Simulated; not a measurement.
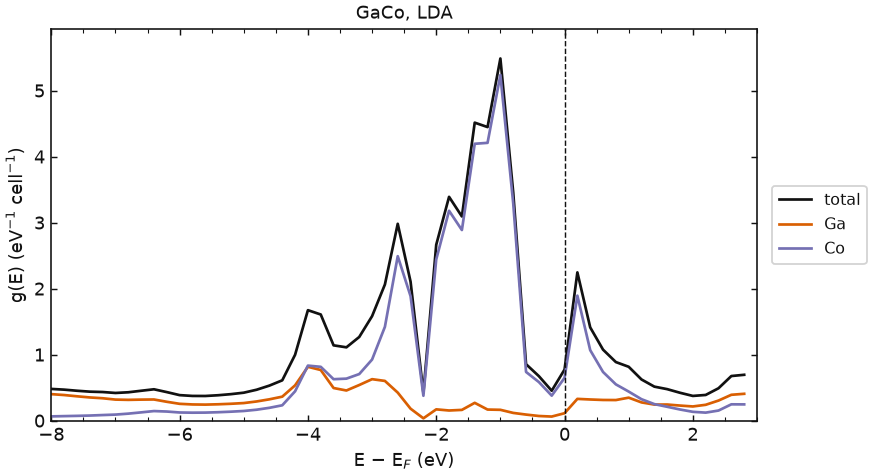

Density of states. Energies are counted from the Fermi level. The partial curves are projected on atomic shells.

Calculation on GaCo, space group Pm-3m, 2 atoms in the cell; a = 2.85 Å, b = 2.85 Å, c = 2.85 Å, α = 90.00°, β = 90.00°, γ = 90.00°.

Computed with an electronic-structure code: DFT, LDA, all-electron LAPW, scalar-relativistic, no spin polarisation, 12×12×12 k mesh, Fermi-Dirac smearing of 0.08 eV.

Q: What is the density of states at the Fermi level?

A: It is a metal. The density of states at the Fermi level isn't well fixed here: it changes fast, and within 0.3 eV it runs from 0.45 to 2.2 per eV and cell.

Q: Where is the tallest peak in the window, and which states make it?

A: The tallest peak in the window is at −1.0 eV; by projected weight it is Co almost alone.

The run has no spin polarisation, so a magnetic state may lie lower. The cell is at −8 GPa in this functional.

Time and hardware: the run behind this (2 atoms in its input) took 11 s (wall time) on one thread (processor not recorded). The program was a development build.
